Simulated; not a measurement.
## Geometry relaxation, with input and output: TaAl3 (part 1 of 2)

The run: geometry relaxation of TaAl3 (I4/mmm, 4 atoms in the cell). Method and program: DFT PBEsol, scalar-relativistic, plane waves, PAW, no spin polarisation.

The structure derives from an entry of the Crystallography Open Database. It belongs to a series of runs on one base structure; here: relaxed at 15 GPa. Figures and captions count atoms from 1; the log counts them from 0 in places.

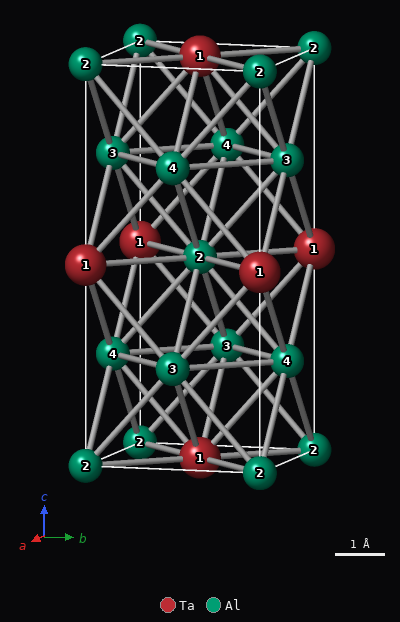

*The input geometry (ball-and-stick view of the cell 2 times as large as that of the calculation, set on its symmetry axes, seen slightly off an axis; atoms are numbered from 1 in the order of the input). An atom can appear more than once, as a periodic image.*

Near neighbours in the periodic cell (some may lie outside the picture): Ta has 12 Al at 2.68 to 2.83 Å; Al has 8 Al at 2.68 to 2.83 Å and 4 Ta at 2.68 to 2.83 Å.

Input
```yaml
crystal:
  lattice:
    - [-1.89389521, 1.89389521, 4.2036125872]
    - [1.89389521, -1.89389521, 4.2036125872]
    - [1.89389521, 1.89389521, -4.2036125872]
  atoms:
    - { symbol: Ta, position: [0.5, 0.5, 0.0] }
    - { symbol: Al, position: [0.0, 0.0, 0.0] }
    - { symbol: Al, position: [0.75, 0.25, 0.5] }
    - { symbol: Al, position: [0.25, 0.75, 0.5] }
basis:
  ecutwfc: 420
kpoints:
  mp_grid: { grid: [16, 16, 16] }
hamiltonian:
  xc: pbesol
scf:
  occupations: { method: fermi_dirac, width: 0.15 }
output:
  forces: true
  stress: true
  eigenvalues: true
relax:
  adjacent_minimum: "off"
  f_tol: 0.001
  max_steps: 60
  cell: { stress_tol: 0.02, p_target: 15.0 }
```

Machine: 1 thread of Arm Neoverse V1, 24 GiB of memory available, shared host.

Command:
```bash
dft run input.yaml --threads 1 --pin off --max-ram 3072MiB --backend cpu --events-out ev --progress --plain --runs-dir out
```

Output
```
band count auto-derived: 16 (N_el = 22.0; filled up to band 11; 15 by the electrons, moments and atoms)
Engine: dft, aarch64-unknown-linux-gnu
Pseudopotentials: kind: paw
Pseudopotential: Ta, paw, valence charge 13, recommended cutoff 420 eV (normal), Ta.paw
Pseudopotential: Al, paw, valence charge 3, recommended cutoff 420 eV (normal), Al.paw
Functional definition: PBEsol
  exchange = pbesol_x
  correlation = pbesol_c
Crystal: 4 atoms, lattice volume = 60.311 Å³
Basis set: ecut = 420 eV, 1187 PW (Γ), exchange–correlation on 72×72×72 points (8 copies of the dense FFT grid, shifted against one another)
Bands: 16, of which v1, the nominal top of the filled ones, is band 11 counted from 1 (10 counted from 0)
Symmetry: 16 space group operations
Space group: I4/mmm (ITA 139), of the structure as read, at distance tolerance 3.9e-5 Å
k-points: 349 of 4096
Non-local potential: Ta, projectors of the file, l = 0: 3, l = 1: 2, l = 2: 2, l = 3: 1
Non-local potential: Al, projectors of the file, l = 0: 2, l = 1: 2, l = 2: 1
PAW form: soft (Blöchl's): semilocal exchange-correlation on the pseudo side does not see the compensation charge
PAW frozen core: Ta, regenerated for the run's functional, and the local potential with it (the file was generated under x = pbe(κ = 0.804, μ = 0.2195149727645171), c = pbe(β = 0.06672455060314922))
PAW frozen core: Al, regenerated for the run's functional, and the local potential with it (the file was generated under x = pbe(κ = 0.804, μ = 0.2195149727645171), c = pbe(β = 0.06672455060314922))
PAW one-centre angular grid: Ta, 590 points (default); XC on 64 Gauss nodes
PAW one-centre angular grid: Al, 110 points (default); XC on 64 Gauss nodes
Initial density: superposition of atomic densities (neutral atoms: chi_scale 0, normalization atom), corrected by the library's trained network
Initial wavefunctions: pseudopotential atomic-orbital guess
Functional: x = pbesol(κ = 0.804, μ = 0.12345679012345678), c = pbesol(β = 0.046)
SCF iter   1: F=—  HF=-11381.411121 eV  |F-HF|=—  |Δ(HF+E_count)|=         —  Δρ=3.00e-3  dr2=1.12e-2  ethr=1.77e-3  ⟨swp⟩=5.5  Hψ=32338  notcnv=0
preconditioner: auto → Kerker (q_TF=auto, 2.306 Å⁻¹)  [metal: Δε(μ)=0.040 eV  Ē_g=6.763 eV  σ=0.150 eV  W_gap=0.07  n_scr=10 (ndim 8)  ℏωp=17.9 eV  f_vac=0.000  D(μ)=0.67/eV (n_scr^D=0)]
SCF iter   2: F=—  HF=-11381.409286 eV  |F-HF|=—  |Δ(HF+E_count)|=   1.83e-3  Δρ=1.27e-3  dr2=1.35e-3  ethr=5.09e-5  ⟨swp⟩=1.1  Hψ=8408  notcnv=0
SCF iter   3: F=—  HF=-11381.409092 eV  |F-HF|=—  |Δ(HF+E_count)|=   1.94e-4  Δρ=3.93e-4  dr2=1.23e-4  ethr=6.15e-6  ⟨swp⟩=2.1  Hψ=6763  notcnv=0
SCF iter   4: F=—  HF=-11381.409069 eV  |F-HF|=—  |Δ(HF+E_count)|=   2.32e-5  Δρ=5.65e-5  dr2=2.59e-6  ethr=5.61e-7  ⟨swp⟩=2.1  Hψ=7649  notcnv=0
SCF iter   5: F=—  HF=-11381.409076 eV  |F-HF|=—  |Δ(HF+E_count)|=   6.80e-6  Δρ=8.83e-6  dr2=7.12e-8  ethr=1.18e-8  ⟨swp⟩=2.0  Hψ=7839  notcnv=0
SCF iter   6: F=-11381.409076 eV  HF=-11381.409076 eV  |F-HF|=1.47e-10  |Δ(HF+E_count)|=   1.28e-8  Δρ=1.32e-6  dr2=7.02e-10  ethr=3.24e-10  ⟨swp⟩=2.5  Hψ=19527  notcnv=0
SCF 1 converged in 6 iterations: F = -11381.409076 eV  dr2 = 7.02e-10
  greatest PAW one-centre occupation: 1.000 electrons in one spin orbital (limit 2), on the Ta atom at site 0 (counted from 0), in its partial waves of l = 0
relax step   1: F+E_penalty+E_count = -11381.40907589 eV  Δ(F+E_penalty+E_count) = +0.000e0 eV  max|allowed force component| = 1.908e-17 eV/Å  Δτ_max = 0.0000 Å  P = +5.000 GPa  Ω = 60.311 Å³  (6 SCF iters, dr2 threshold 1.00e-7 eV, accepted)
Crystal: 4 atoms, lattice volume = 54.080 Å³
Basis set: ecut = 420 eV, 1049 PW (Γ), exchange–correlation on 72×72×72 points (8 copies of the dense FFT grid, shifted against one another)
Initial density: handed on by an earlier stage of this run
Initial wavefunctions: those handed on with the density
iter 1 solved again at ethr=1.40e-4 eV; its pass at ethr=3.10e-3 eV (dr2=3.09e-2 eV) is discarded
SCF iter   1: F=—  HF=-11380.841448 eV  |F-HF|=—  |Δ(HF+E_count)|=         —  Δρ=5.29e-3  dr2=2.86e-2  ethr=1.40e-4  ⟨swp⟩=1.0  Hψ=36477  notcnv=0
preconditioner: auto → Kerker (q_TF=auto, 2.348 Å⁻¹)  [metal: Δε(μ)=0.024 eV  Ē_g=7.345 eV  σ=0.150 eV  W_gap=0.04  n_scr=10 (ndim 8)  ℏωp=18.9 eV  f_vac=0.000  D(μ)=0.50/eV (n_scr^D=0)]
SCF iter   2: F=—  HF=-11380.832795 eV  |F-HF|=—  |Δ(HF+E_count)|=   8.65e-3  Δρ=2.86e-3  dr2=6.87e-3  ethr=1.30e-4  ⟨swp⟩=1.3  Hψ=6006  notcnv=0
SCF iter   3: F=—  HF=-11380.829363 eV  |F-HF|=—  |Δ(HF+E_count)|=   3.43e-3  Δρ=6.58e-4  dr2=2.45e-4  ethr=3.12e-5  ⟨swp⟩=2.6  Hψ=7713  notcnv=0
SCF iter   4: F=—  HF=-11380.829253 eV  |F-HF|=—  |Δ(HF+E_count)|=   1.10e-4  Δρ=1.38e-4  dr2=1.04e-5  ethr=1.11e-6  ⟨swp⟩=2.2  Hψ=7859  notcnv=0
SCF iter   5: F=-11380.829249 eV  HF=-11380.829249 eV  |F-HF|=2.15e-8  |Δ(HF+E_count)|=   4.66e-6  Δρ=1.02e-5  dr2=4.59e-8  ethr=1.82e-9  ⟨swp⟩=4.3  Hψ=27818  notcnv=0
SCF 2 converged in 5 iterations: F = -11380.829249 eV  dr2 = 4.59e-8
relax step   2: F+E_penalty+E_count = -11380.82924863 eV  Δ(F+E_penalty+E_count) = +5.798e-1 eV  max|allowed force component| = 1.908e-17 eV/Å  Δτ_max = 0.0000 Å  P = +26.268 GPa  Ω = 54.080 Å³  energy of the carried Pulay correction = +2.660e-3 eV  (5 SCF iters, dr2 threshold 4.00e-7 eV, accepted)
Crystal: 4 atoms, lattice volume = 57.210 Å³
Basis set: ecut = 420 eV, 1081 PW (Γ), exchange–correlation on 72×72×72 points (8 copies of the dense FFT grid, shifted against one another)
iter 1 solved again at ethr=4.47e-5 eV; its pass at ethr=3.10e-3 eV (dr2=9.83e-3 eV) is discarded
SCF iter   1: F=—  HF=-11381.231677 eV  |F-HF|=—  |Δ(HF+E_count)|=         —  Δρ=3.08e-3  dr2=9.67e-3  ethr=4.47e-5  ⟨swp⟩=1.0  Hψ=39729  notcnv=0
preconditioner: auto → Kerker (q_TF=auto, 2.327 Å⁻¹)  [metal: Δε(μ)=0.023 eV  Ē_g=7.062 eV  σ=0.150 eV  W_gap=0.04  n_scr=10 (ndim 8)  ℏωp=18.4 eV  f_vac=0.000  D(μ)=0.62/eV (n_scr^D=0)]
SCF iter   2: F=—  HF=-11381.228888 eV  |F-HF|=—  |Δ(HF+E_count)|=   2.79e-3  Δρ=1.65e-3  dr2=2.29e-3  ethr=4.40e-5  ⟨swp⟩=1.3  Hψ=6072  notcnv=0
SCF iter   3: F=—  HF=-11381.227758 eV  |F-HF|=—  |Δ(HF+E_count)|=   1.13e-3  Δρ=3.90e-4  dr2=1.10e-4  ethr=1.04e-5  ⟨swp⟩=2.3  Hψ=7960  notcnv=0
SCF iter   4: F=—  HF=-11381.227716 eV  |F-HF|=—  |Δ(HF+E_count)|=   4.17e-5  Δρ=9.44e-5  dr2=5.71e-6  ethr=4.98e-7  ⟨swp⟩=2.3  Hψ=7744  notcnv=0
SCF iter   5: F=-11381.227714 eV  HF=-11381.227714 eV  |F-HF|=1.84e-8  |Δ(HF+E_count)|=   2.48e-6  Δρ=8.40e-6  dr2=3.67e-8  ethr=1.82e-9  ⟨swp⟩=3.7  Hψ=25205  notcnv=0
SCF 3 converged in 5 iterations: F = -11381.227714 eV  dr2 = 3.67e-8
relax step   3: F+E_penalty+E_count = -11381.22771393 eV  Δ(F+E_penalty+E_count) = -3.985e-1 eV  max|allowed force component| = 1.214e-17 eV/Å  Δτ_max = 0.0000 Å  P = +14.259 GPa  Ω = 57.210 Å³  energy of the carried Pulay correction = +1.274e-3 eV  (5 SCF iters, dr2 threshold 4.00e-7 eV, accepted)
Crystal: 4 atoms, lattice volume = 57.008 Å³
iter 1 solved again at ethr=1.45e-7 eV; its pass at ethr=3.10e-3 eV (dr2=3.20e-5 eV) is discarded
SCF iter   1: F=—  HF=-11381.209433 eV  |F-HF|=—  |Δ(HF+E_count)|=         —  Δρ=2.01e-4  dr2=3.77e-5  ethr=1.45e-7  ⟨swp⟩=2.0  Hψ=33846  notcnv=0
preconditioner: auto → Kerker (q_TF=auto, 2.328 Å⁻¹)  [metal: Δε(μ)=0.029 eV  Ē_g=7.075 eV  σ=0.150 eV  W_gap=0.05  n_scr=10 (ndim 8)  ℏωp=18.4 eV  f_vac=0.000  D(μ)=0.60/eV (n_scr^D=0)]
SCF iter   2: F=—  HF=-11381.209426 eV  |F-HF|=—  |Δ(HF+E_count)|=   6.29e-6  Δρ=1.09e-4  dr2=9.44e-6  ethr=1.45e-7  ⟨swp⟩=1.6  Hψ=6411  notcnv=0
SCF iter   3: F=—  HF=-11381.209422 eV  |F-HF|=—  |Δ(HF+E_count)|=   4.58e-6  Δρ=2.34e-5  dr2=4.18e-7  ethr=4.29e-8  ⟨swp⟩=2.4  Hψ=7951  notcnv=0
SCF iter   4: F=-11381.209422 eV  HF=-11381.209422 eV  |F-HF|=1.61e-8  |Δ(HF+E_count)|=   1.69e-7  Δρ=5.75e-6  dr2=2.23e-8  ethr=1.82e-9  ⟨swp⟩=4.6  Hψ=19954  notcnv=0
SCF 4 converged in 4 iterations: F = -11381.209422 eV  dr2 = 2.23e-8
relax step   4: F+E_penalty+E_count = -11381.20942154 eV  Δ(F+E_penalty+E_count) = +1.829e-2 eV  max|allowed force component| = 1.995e-17 eV/Å  Δτ_max = 0.0000 Å  P = +14.944 GPa  Ω = 57.008 Å³  energy of the carried Pulay correction = +1.362e-3 eV  (4 SCF iters, dr2 threshold 4.00e-7 eV, accepted)
Crystal: 4 atoms, lattice volume = 56.991 Å³
iter 1 solved again at ethr=1.10e-9 eV; its pass at ethr=3.10e-3 eV (dr2=2.43e-7 eV) is discarded
SCF iter   1: F=—  HF=-11381.207889 eV  |F-HF|=—  |Δ(HF+E_count)|=         —  Δρ=1.92e-5  dr2=3.01e-7  ethr=1.10e-9  ⟨swp⟩=2.0  Hψ=33838  notcnv=0
preconditioner: auto → Kerker (q_TF=auto, 2.328 Å⁻¹)  [metal: Δε(μ)=0.028 eV  Ē_g=7.077 eV  σ=0.150 eV  W_gap=0.05  n_scr=10 (ndim 8)  ℏωp=18.4 eV  f_vac=0.000  D(μ)=0.60/eV (n_scr^D=0)]
SCF iter   2: F=—  HF=-11381.207894 eV  |F-HF|=—  |Δ(HF+E_count)|=   4.68e-6  Δρ=1.16e-5  dr2=1.03e-7  ethr=1.10e-9  ⟨swp⟩=1.0  Hψ=5584  notcnv=0
SCF iter   3: F=-11381.207894 eV  HF=-11381.207894 eV  |F-HF|=2.21e-9  |Δ(HF+E_count)|=   4.99e-8  Δρ=1.96e-6  dr2=3.02e-9  ethr=8.50e-11  ⟨swp⟩=3.0  Hψ=20834  notcnv=0
SCF 5 converged in 3 iterations: F = -11381.207894 eV  dr2 = 3.02e-9
relax step   5: F+E_penalty+E_count = -11381.20789377 eV  Δ(F+E_penalty+E_count) = +1.528e-3 eV  max|allowed force component| = 1.214e-17 eV/Å  Δτ_max = 0.0000 Å  P = +15.000 GPa  Ω = 56.991 Å³  energy of the carried Pulay correction = +1.369e-3 eV  (3 SCF iters, dr2 threshold 1.87e-8 eV, accepted)
Initial wavefunctions: pseudopotential atomic-orbital guess (no wavefunctions were taken with the density)
iter 1 solved again at ethr=7.69e-8 eV; its pass at ethr=3.10e-3 eV (dr2=1.69e-5 eV) is discarded
SCF iter   1: F=—  HF=-11381.206923 eV  |F-HF|=—  |Δ(HF+E_count)|=         —  Δρ=5.61e-5  dr2=1.90e-7  ethr=7.69e-8  ⟨swp⟩=3.0  Hψ=48173  notcnv=0
SCF iter   2: F=—  HF=-11381.206928 eV  |F-HF|=—  |Δ(HF+E_count)|=   5.11e-6  Δρ=2.94e-5  dr2=4.99e-8  ethr=8.66e-10  ⟨swp⟩=2.2  Hψ=8231  notcnv=0
SCF iter   3: F=—  HF=-11381.206928 eV  |F-HF|=—  |Δ(HF+E_count)|=   7.36e-8  Δρ=1.32e-6  dr2=4.27e-10  ethr=2.27e-10  ⟨swp⟩=2.1  Hψ=9462  notcnv=0
SCF iter   4: F=—  HF=-11381.206928 eV  |F-HF|=—  |Δ(HF+E_count)|=  9.28e-11  Δρ=3.45e-7  dr2=5.00e-11  ethr=1.94e-12  ⟨swp⟩=2.9  Hψ=10287  notcnv=0
SCF iter   5: F=-11381.206928 eV  HF=-11381.206928 eV  |F-HF|=5.46e-12  |Δ(HF+E_count)|=  9.09e-12  Δρ=5.29e-8  dr2=2.30e-12  ethr=1.00e-12  ⟨swp⟩=5.3  Hψ=21803  notcnv=0
SCF 6 converged in 5 iterations: F = -11381.206928 eV  dr2 = 2.30e-12
relax step   6: F+E_penalty+E_count = -11381.20692846 eV  Δ(F+E_penalty+E_count) = +9.653e-4 eV  max|allowed force component| = 6.939e-18 eV/Å  Δτ_max = 0.0000 Å  P = +14.962 GPa  Ω = 56.991 Å³  stress off target by 3.98e-2 GPa  SCF on the basis re-selected at this cell (its energy is not comparable with the rows above)  (5 SCF iters)
basis re-selected at this cell: Δ(F+E_penalty+E_count) = +9.653e-4 eV, ΔP = -0.038 GPa vs the last step (what re-selecting the basis moved, of the pressure what is left beyond the Pulay correction that the steps carried, after the strain that the cell walked since its last selection, with what the two solves' SCF thresholds leave and, on support functions, any second-order correction that the steps lacked; it is no measure of the basis error at this ecutwfc). This SCF's stress stands 3.98e-2 GPa from its target on what of the cell is left free (relax.cell.stress_tol is 2.00e-2 GPa) and its largest allowed force component is 6.94e-18 eV/Å (relax.f_tol is 1.00e-3 eV/Å): not within both, so this SCF does not close the relaxation
Crystal: 4 atoms, lattice volume = 56.980 Å³
iter 1 solved again at ethr=4.77e-10 eV; its pass at ethr=3.10e-3 eV (dr2=1.05e-7 eV) is discarded
SCF iter   1: F=—  HF=-11381.205897 eV  |F-HF|=—  |Δ(HF+E_count)|=         —  Δρ=9.71e-6  dr2=1.13e-7  ethr=4.77e-10  ⟨swp⟩=2.0  Hψ=33817  notcnv=0
preconditioner: auto → Kerker (q_TF=auto, 2.328 Å⁻¹)  [metal: Δε(μ)=0.028 eV  Ē_g=7.078 eV  σ=0.150 eV  W_gap=0.05  n_scr=10 (ndim 8)  ℏωp=18.4 eV  f_vac=0.000  D(μ)=0.60/eV (n_scr^D=0)]
SCF iter   2: F=—  HF=-11381.205901 eV  |F-HF|=—  |Δ(HF+E_count)|=   4.78e-6  Δρ=4.95e-6  dr2=2.32e-8  ethr=4.77e-10  ⟨swp⟩=2.2  Hψ=7062  notcnv=0
SCF iter   3: F=-11381.205901 eV  HF=-11381.205901 eV  |F-HF|=8.55e-10  |Δ(HF+E_count)|=   1.15e-8  Δρ=1.34e-6  dr2=1.29e-9  ethr=1.80e-11  ⟨swp⟩=3.2  Hψ=19723  notcnv=0
SCF 7 converged in 3 iterations: F = -11381.205901 eV  dr2 = 1.29e-9
```
